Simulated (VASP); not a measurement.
# Counting the atoms in a cell of EuTiO₃

EuTiO₃ in the cubic space group Pm3̄m, with a = 3.938 Å. The picture shows the structure after relaxing cell and atoms with r²SCAN+U in VASP.

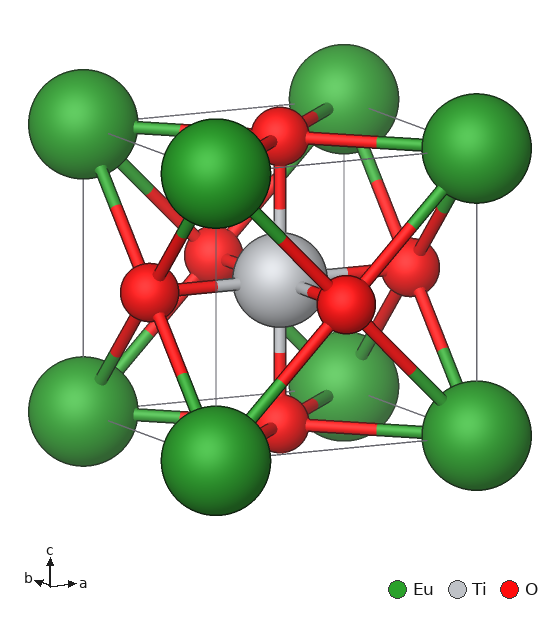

An atom on a face belongs half to this cell, one on an edge a quarter and one at a corner an eighth, since the neighbouring cells share it. That gives:

| element | place | drawn | share of each | atoms |
| --- | --- | --- | --- | --- |
| Eu | at a corner | 8 | 1/8 | 1 |
| Ti | inside | 1 | 1 | 1 |
| O | on a face | 6 | 1/2 | 3 |

So the cell holds 1 Eu, 1 Ti and 3 O, which is one formula unit of EuTiO₃.

Its volume is 61.06 Å³ and the atoms in it weigh 247.83 u, so the density is 247.83 × 1.6605 / 61.06 = 6.74 g/cm³.

Measured cost: 9.4 min on 4 MPI ranks of AMD EPYC 7R43 (Zen 3), shared host (VASP, cell relaxation, r2SCAN+U, spin-polarised, EuTiO3, 5 atoms, k-mesh 6×6×6, cutoff 520 eV).
